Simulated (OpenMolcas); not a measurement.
# Pa⁴⁺: multiconfigurational calculation

- system: Pa⁴⁺, among 8 point charges of −1.5 e at 2.63 Å, cube (Oh), whose field is part of the energies.
- method: state-averaged SS-CASPT2, IPEA shift 0.25, imaginary shift 0.1 hartree, closed shells 6s 6p correlated, active space 1 electron in the shell 5f, basis ANO-RCC-VTZP, DKH2 scalar Hamiltonian, spin-orbit coupling by RASSI with atomic mean-field integrals (OpenMolcas)

**Key numbers**

- outcome: converged
- energy of the lowest spin-free term: −27185.28594 hartree
- energy of the lowest spin-orbit level: −27185.30178 hartree
- CASPT2 correlation energy: −0.1974 hartree
- largest spread among components of a term: 72.4 cm⁻¹
- lowest reference weight: 0.950
- hardware: 1 thread of Intel Xeon (Granite Rapids), 64 GiB of memory available, shared host
- wall time: 3.5 s

**Remarks**

The components of ²T1, which symmetry makes degenerate, are split by 72 cm⁻¹ in CASPT2. This is an artefact; the levels of such states rest on averages and are uncertain by about as much. To bear in mind: point charges have no covalency.

**Input file**
```
&GATEWAY
Coord
1

Pa 0.0 0.0 0.0
Basis=ANO-RCC-VTZP
Group=XYZ
NoMove
AngMom=0.0 0.0 0.0
AMFI
XField
4 Angstrom 0
1.518431 1.518431 1.518431 -1.500000
1.518431 1.518431 -1.518431 -1.500000
1.518431 -1.518431 1.518431 -1.500000
1.518431 -1.518431 -1.518431 -1.500000
&SEWARD
&RASSCF
FileOrb=start.orb
Symmetry=2
Spin=2
nActEl=1 0 0
Inactive=21 22
Ras2=0 7
CIRoot=7 7 1
SDav=7
CIMx=300
Iter=120 100
PrWF=0.3
OrbListing=Nothing
MaxOrb=0
>>> COPY $Project.JobIph JOB001
&RASSI
NrOfJobIphs=1 7
1 2 3 4 5 6 7
IphNames
JOB001
EJob
SpinOrbit
DIPRint=1.0
SOCoupling=1000.0
Subsets=2
Property=9
'ANGMOM' 1 'ANGMOM' 2 'ANGMOM' 3 'MLTPL  1' 1 'MLTPL  1' 2 'MLTPL  1' 3
'AMFI' 1 'AMFI' 2 'AMFI' 3
SOProperty=3
'ANGMOM' 1 'ANGMOM' 2 'ANGMOM' 3
>>> COPY JOB001 $Project.JobIph
&CASPT2
Multistate=7 1 2 3 4 5 6 7
NoMult
Frozen=20 19
IPEA=0.25
Imaginary=0.1
MaxIter=60
WThr=0.0 0.3 0.05
PrWF=0.5
NoMix
```

The file start.orb holds starting orbitals from an earlier step. A driver script formed the levels outside the program, from RASSI's spin-orbit matrix and the CASPT2 energies (for multi-state variants, the effective Hamiltonian), averaged over the components of each term or state. The log and the time are those of the CASPT2 step.

Run as:
```bash
OMP_NUM_THREADS=1 MOLCAS_MEM=2252 MOLCAS_PROJECT=a pymolcas a.inp > a.log  # once for each step of the input, in one work folder
```

**The program's output (extracts)**
```
--- CASPT2 ---
Orbital specifications:
      -----------------------

      Symmetry species                           1   2
                                                ag  au
      Frozen orbitals                           20  19
      Inactive orbitals                          1   3
      Active orbitals                            0   7
      Secondary orbitals                        36  34
      Deleted orbitals                           0   0
      Number of basis functions                 57  63
Type of calculation                        SS-CASPT2
      Fock operator                              state-specific
      IPEA shift                                 0.25
      Real shift                                 0.00
      Imaginary shift                            0.10
      The input orbitals will be transformed to quasi-canonical
Reference energy:      -27185.0885132667
      E2 (Non-variational):      -0.1973660518
      Shift correction:          -0.0001671158
      E2 (Variational):          -0.1975331676
      Total energy:          -27185.2860464343
      Residual norm:              0.0000001895
      Reference weight:           0.94969
      Contributions to the CASPT2 correlation energy
      Active & Virtual Only:         -0.0000000000
      One Inactive Excited:          -0.0456062117
      Two Inactive Excited:          -0.1517598400
Reference energy:      -27185.0885132666
      E2 (Non-variational):      -0.1973660217
      Shift correction:          -0.0001671132
      E2 (Variational):          -0.1975331349
      Total energy:          -27185.2860464016
      Residual norm:              0.0000001895
      Reference weight:           0.94969
      Contributions to the CASPT2 correlation energy
      Active & Virtual Only:         -0.0000000000
      One Inactive Excited:          -0.0456060869
      Two Inactive Excited:          -0.1517599347
::    CASPT2 Root  1     Total energy: -27185.28604643
::    CASPT2 Root  2     Total energy: -27185.28604640
::    CASPT2 Root  3     Total energy: -27185.28571640
::    CASPT2 Root  4     Total energy: -27185.28388763
::    CASPT2 Root  5     Total energy: -27185.28388571
::    CASPT2 Root  6     Total energy: -27185.28389991
::    CASPT2 Root  7     Total energy: -27185.27617867
```

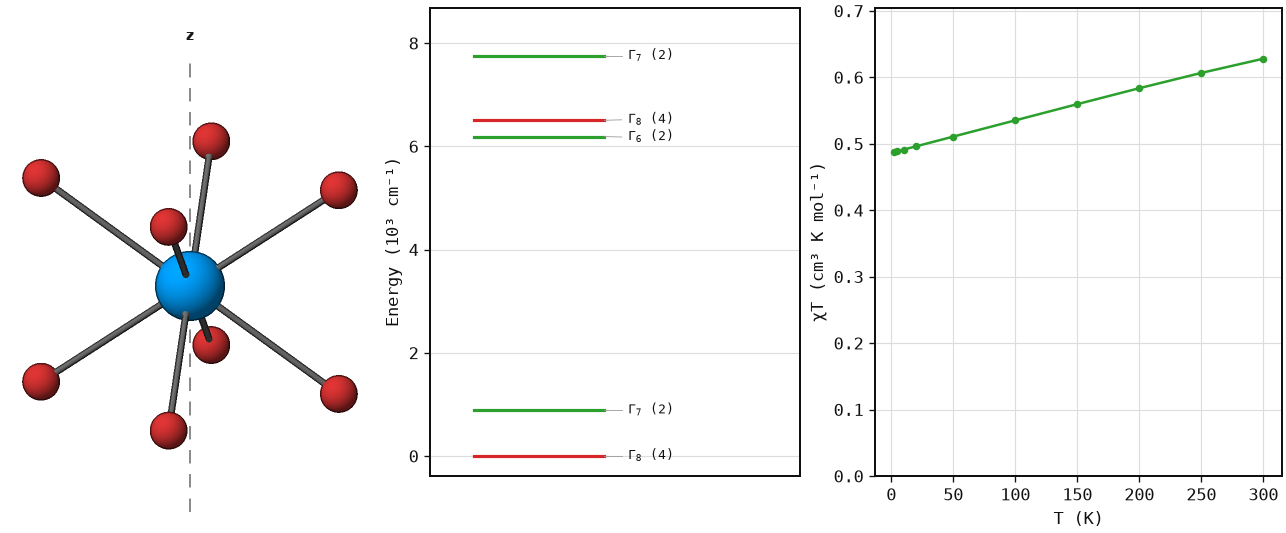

Figure 1. Pa⁴⁺ (5f) among 8 point charges of −1.5 e at 2.63 Å, arranged as: cube (Oh), with its levels and susceptibility. Labels give the representation in O, Td, D4 or D3 as the site allows (double group for half-integer spin) where it could be assigned and, in brackets, the degeneracy; spin-free states, where drawn, share the zero of the spin-orbit levels. Powder susceptibility by Van Vleck's formula. The ground level is Γ₈, 4-fold degenerate, 100 % from states of spin multiplicity 2, effective J = 2.50, with |mJ| = 1/2 the largest share (50 %). The next level lies at 884 cm⁻¹ (Γ₇). The lowest J multiplet spreads over 884 cm⁻¹. χT is 0.487 cm³ K mol⁻¹ at 2 K and 0.628 at 300 K, an effective moment of 2.24 μB.
